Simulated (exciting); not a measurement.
Consider AgBr, space group Fm-3m.

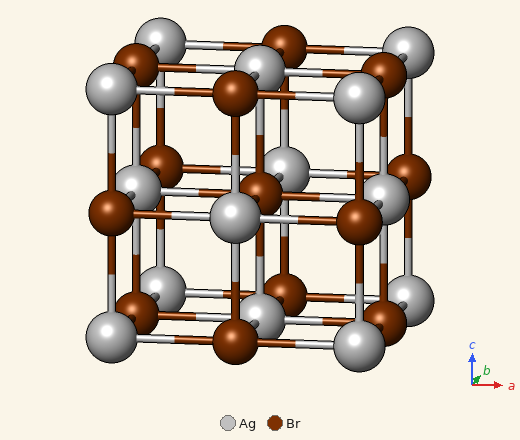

The structure (silver light grey, bromine brown). Some periodic images of atoms are drawn too.

```cif
data_structure
_symmetry_space_group_name_H-M 'P 1'
_symmetry_Int_Tables_number 1
_cell_length_a 4.0590
_cell_length_b 4.0590
_cell_length_c 4.0590
_cell_angle_alpha 60.000
_cell_angle_beta 60.000
_cell_angle_gamma 60.000
_cell_volume 47.29
loop_
_atom_site_label
_atom_site_type_symbol
_atom_site_fract_x
_atom_site_fract_y
_atom_site_fract_z
_atom_site_occupancy
Ag1 Ag 0.00000 0.00000 0.00000 1
Br2 Br 0.50000 0.50000 0.50000 1
```

Absorber: atom 2, with 6 Ag at 2.87 Å (octahedral, site symmetry m-3m). Method: exciting, all-electron LAPW+lo, PBE, exchange and screened direct term (singlet BSE), 5×5×5 shifted k points, 19 conduction bands, |G+q| up to 3 bohr⁻¹, full RPA screening with nempty = 41, Lorentzian half width 1.26 eV.

The database entry behind the starting cell differs from later determinations by our own check (about 0.6 % short of the room-temperature cell), so it need not match the best structure at ambient conditions.

What does the Br K spectrum look like, and is there a bound core exciton?

Bound core exciton? Undecided on this mesh: the first bright state (over 5 % of the brightest) lies at 0.13 eV from the Kohn–Sham onset and at -0.35 eV from the lowest bare transition of its own mesh. Maxima (height): 2.3 eV (0.92), 5.7 eV (1.00) and 17.2 eV (0.54).

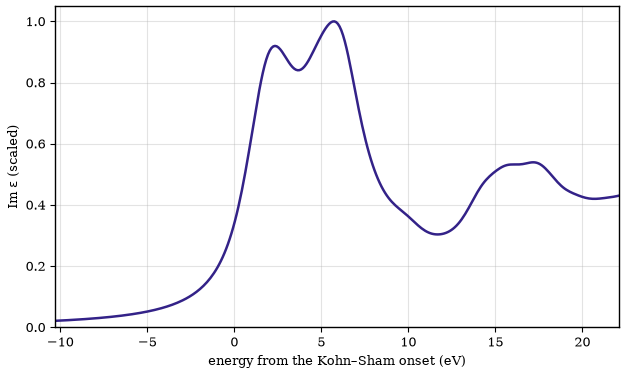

Energy from the Kohn–Sham onset, core level to the lowest empty state found on the meshes used; Im ε in relative units.

A mesh of 125 points doesn't converge binding energies. Exchange and the short-range direct term aren't converged in the kernel cutoff. The zero comes from the unshifted 4×4×4 ground-state mesh; it is exact only where the band minimum lies on that mesh. The structure is a published determination, not relaxed.

Wall times in the study that this comes from, which may hold more runs than are used here (exciting, PBE, LAPW, AgBr, 2 atoms), all on 2 MPI ranks of Arm Neoverse V1, shared host:

| run | k-mesh | empty bands | runs | wall time |
| --- | --- | --- | --- | --- |
| SCF | 4×4×4 | – | 2 | 20 to 21 s each |
| core-level BSE | 5×5×5 | 19 | 1 | 32 min |

Each time is that of one step. Some steps read the files of earlier runs, which need not all be listed here.

[Banner, clock and machine lines of the logs are left out without a mark of their own.]

[Logs are printed without paths, hosts, clocks, repeated set-up lines and the standing remarks that a program may print on its own settings, such as how far it seeks lower states.]

[Hosts, paths, dates, database ids (printed as entryN), source tags and the programs' standing remarks are cut or masked in the printed files.]
